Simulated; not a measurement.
```
CELL_PARAMETERS angstrom
7.79970 0.00000 0.00000
0.00000 7.79970 0.00000
0.00000 0.00000 7.79970
ATOMIC_POSITIONS crystal
Li 0.00000 0.00000 0.00000
Li 0.50000 0.50000 0.00000
Li 0.50000 0.00000 0.50000
Li 0.00000 0.50000 0.50000
Y 0.25000 0.25000 0.25000
Y 0.75000 0.75000 0.25000
Y 0.75000 0.25000 0.75000
Y 0.25000 0.75000 0.75000
Y 0.75000 0.25000 0.25000
Y 0.25000 0.75000 0.25000
Y 0.25000 0.25000 0.75000
Y 0.75000 0.75000 0.75000
Y 0.50000 0.00000 0.00000
Y 0.00000 0.50000 0.00000
Y 0.00000 0.00000 0.50000
Y 0.50000 0.50000 0.50000
```

Space group Fm-3m; a structure from a database of computed crystals, not necessarily the ambient phase.

All numbers below come from DFT PBE, plane waves, PAW.

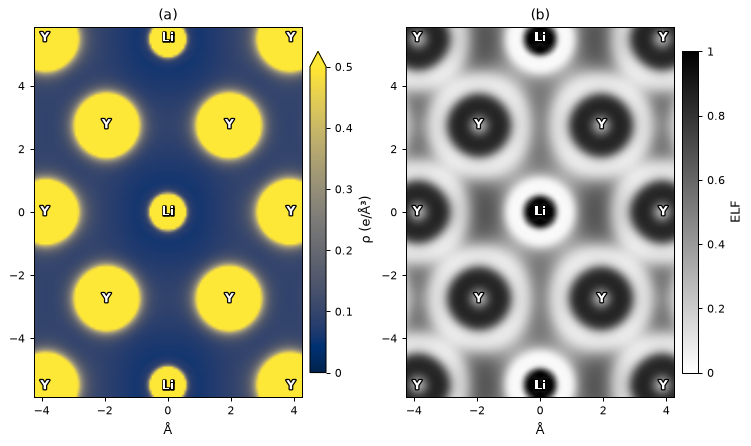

LiY3. (a) valence charge density (pseudo); (b) electron localisation function on the (011) plane of the conventional cell.

The density is the valence pseudo-density of a PAW calculation; it isn't the true density close to the nuclei.

> Interpret the plot.

The plane passes through Li and Y nuclei. Li–Y (3.38 Å): ρ is about 0.08 e/Å³ halfway, with its minimum of 0.06 e/Å³ about 1.0 Å from Li; the ELF is about 0.20 at the midpoint: no localised pair shows between them. Y–Y (3.38 Å): ρ is about 0.1 e/Å³ halfway; the ELF is about 0.10 at the midpoint: no shared electron pair shows on this line. Between the atoms the lowest density in this plane is 0.06 e/Å³. The features right at Y lie inside the PAW spheres, where the map follows smoothed inner orbitals and isn't to be read closely.

> Does the calculation give a band gap?

It is metallic or semimetallic at this level of theory: no gap opens.

Time and hardware: the run behind this (4 atoms in its input) took 1.9 s (wall time) on one thread of Arm Neoverse V1. The host was shared, and the program was a development build.
